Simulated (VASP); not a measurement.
## BaTiO3: energy above the fitted minimum against volume, fitted and tested on a withheld row

System: BaTiO3, 1 Ba, 1 Ti and 3 O in the cell, space group Pm-3m. From the study “BaTiO3: structure and properties in VASP”.

Method: Birch-Murnaghan fit, PBEsol; plane waves and PAW (VASP 6.6.1). Spin-orbit coupling is left out, and with elements this heavy it would split and shift bands near the edges, and it can change the kind of a small gap. No search among competing phases was made, and a listed structure need not be the one stable at ambient conditions. All values are for a static lattice at zero temperature.

The table, with one value held back:

```tsv
volume (Å³/atom)	energy above the fitted minimum (eV/atom)
11.891	0.02931
12.144	0.01272
12.397	0.00322
12.65	?
12.903	0.00243
13.156	0.00998
13.409	0.02198
```

Q: Fit the rows given and predict the energy above the fitted minimum at volume = 12.65 Å³/atom.

**Law.** Energy against volume follows the Birch–Murnaghan form, which is a polynomial in the Eulerian strain: third order, a cubic in t = (V/12.65)^(−2/3) − 1. In symbols, E = c0 + c1 t + c2 t² + c3 t³, with energy above the fitted minimum in eV/atom.

**Fit.** Least squares on 6 rows gives c0 = 4.9354e-6, c1 = 0.020451, c2 = 15.8495 and c3 = 4.4723.

```tsv
volume (Å³/atom)	t	computed	fit	computed − fit
11.891	0.042113	0.02931	0.029309	0.000001
12.144	0.027588	0.01272	0.012726	-0.000006
12.397	0.01356	0.00322	0.003208	0.000012
12.903	-0.013115	0.00243	0.002453	-0.000023
13.156	-0.025808	0.00998	0.009957	0.000023
13.409	-0.038101	0.02198	0.021987	-0.000007
```

The slope vanishes at t = -6.45e-4, so the minimum lies at V = 12.65 × (1 + t)^(−3/2) = 12.66 Å³/atom. There B = V d²E/dV² = (4/9)(1 + t)² (d²E/dt²) / V = 178 GPa.

**Prediction.** At volume = 12.65 Å³/atom, t = 0, so the law predicts 0.000005 eV/atom. The computed value is 0.00001 eV/atom, within one unit of its last digit of the prediction. The row lies between fitted rows, so this is an interpolation. The miss is of the size of the rounding of the printed values.

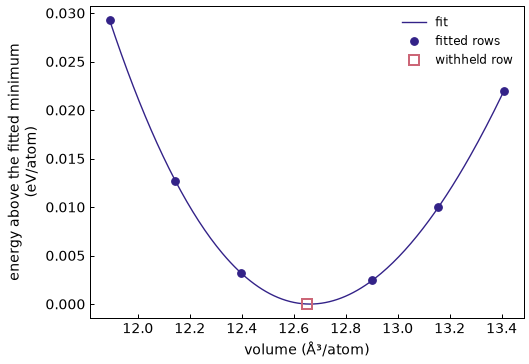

The rows, the fitted law and the withheld row.

Wall times in the study that this comes from, which may hold more runs than are used here (VASP, PBEsol, BaTiO3, 5 atoms, cutoff 520 eV), all on 4 MPI ranks of AMD EPYC 7R43 (Zen 3), shared host:

| run | k-mesh | runs | wall time |
| --- | --- | --- | --- |
| cell relaxation | 5×5×5 | 2 | 8.8 to 21 s each |
| SCF | 5×5×5 | 8 | 8.6 to 10 s each |
| SCF and bands | 5×5×5 | 1 | 41 s |
| SCF and DOS | 7×7×7 | 1 | 15 s |
| DFPT phonons and dielectric response | 11×11×11 | 1 | 26 min |

[Lines on the potential files, build, host, timing and source positions are cut from VASP's logs without a mark.]

[Logs are printed without paths, hosts, clocks, repeated set-up lines and the standing remarks that a program may print on its own settings, such as how far it seeks lower states.]

[Hosts, paths, dates, database ids (printed as entryN), source tags and the programs' standing remarks are cut or masked in the printed files.]

[A measured line is paired with the nearest computed mode of its activity, which favours agreement.]

[In band tables of VASP the shares of atoms and orbitals are scaled to a sum of 1 inside the atoms' spheres.]
